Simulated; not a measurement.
# Sn2Ir (Fm-3m): heat capacity C_V against temperature, fitted and tested on a withheld row

System: Sn2Ir (Fm-3m), 2 Sn and 1 Ir in the cell. Cell as run: a = 4.487, b = 4.487, c = 4.487 Å, angles 60.0, 60.0, 60.0°, 3 atoms. From the study “Sn2Ir (Fm-3m): from the cell to its phonons”.

Method: DFT PBEsol, scalar-relativistic, plane waves, PAW; PAW set soft_1. Settings shared by all rows: cutoff 420 eV, 12×12×12 k-mesh, 4×4×4 q-mesh, Methfessel-Paxton occupations, smearing width 0.2 eV, PAW set soft 1. The phonon runs are without spin polarisation, although the cell has an odd electron count. Spin-orbit coupling is left out, which can matter for the heavy elements here. These are harmonic frequencies at zero temperature: anharmonic shifts, linewidths and thermal expansion are left out.

Harmonic thermodynamic functions per atom, from the density of states. Interpolated from a 4×4×4 q mesh.

Results; the value marked ? is withheld:

| temperature (K) | heat capacity C_V (J/mol-atom/K) |
| --- | --- |
| 0 | 0.00 |
| 50 | 10.57 |
| 100 | 19.22 |
| 200 | 23.28 |
| 300 | 24.18 |
| 400 | 24.51 |
| 500 | ? |
| 600 | 24.75 |
| 700 | 24.80 |
| 800 | 24.83 |
| 900 | 24.86 |
| 1000 | 24.87 |

Q: What heat capacity C_V should the row at temperature = 500 K hold? Fit a suitable law to the other rows.

**Law.** At high temperature the harmonic heat capacity approaches 3R as C_V = 3R (1 − Θ²/20T² + b/T⁴), a parabola in 1/T², with Θ the second-moment Debye temperature. Only rows above 0.85 × 3R are used. In symbols, C_V = c0 + c1 w + c2 w², w = 10⁴/T², with heat capacity C_V in J/mol-atom/K.

**Fit.** Least squares on 8 rows gives c0 = 24.9425, c1 = -7.0209 and c2 = 1.4827.

| temperature (K) | w | computed | fit | computed − fit |
| --- | --- | --- | --- | --- |
| 200 | 0.25 | 23.28 | 23.280 | 0.000 |
| 300 | 0.11111 | 24.18 | 24.181 | -0.001 |
| 400 | 0.0625 | 24.51 | 24.509 | 0.001 |
| 600 | 0.027778 | 24.75 | 24.749 | 0.001 |
| 700 | 0.020408 | 24.80 | 24.800 | 0.000 |
| 800 | 0.015625 | 24.83 | 24.833 | -0.003 |
| 900 | 0.012346 | 24.86 | 24.856 | 0.004 |
| 1000 | 0.01 | 24.87 | 24.872 | -0.002 |

The intercept, 24.94, stands against 3R = 24.94 J/(mol K). From the linear term, Θ = √(−20 × 10⁴ c1 / c0) = 237 K.

**Prediction.** At temperature = 500 K, w = 0.04, so the law predicts 24.664 J/mol-atom/K. The computed value is 24.66 J/mol-atom/K, within one unit of its last digit of the prediction. The row lies between fitted rows, so this is an interpolation. The miss is of the size of the rounding of the printed values.

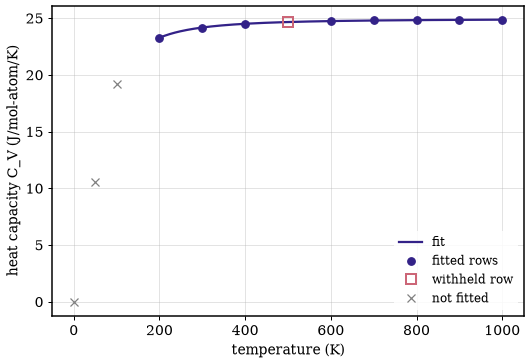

The rows, the fitted law and the withheld row.

Measured cost: 7.3 min on 4 threads of Intel Xeon Platinum 8581C at 2.10GHz (Emerald Rapids), shared host (DFPT phonons, PBEsol, Sn2Ir, 3 atoms, k-mesh 12×12×12, cutoff 420 eV, q-mesh 4×4×4).

[Hosts, paths, dates, database ids (printed as entryN), source tags and the programs' standing remarks are cut or masked in the printed files.]
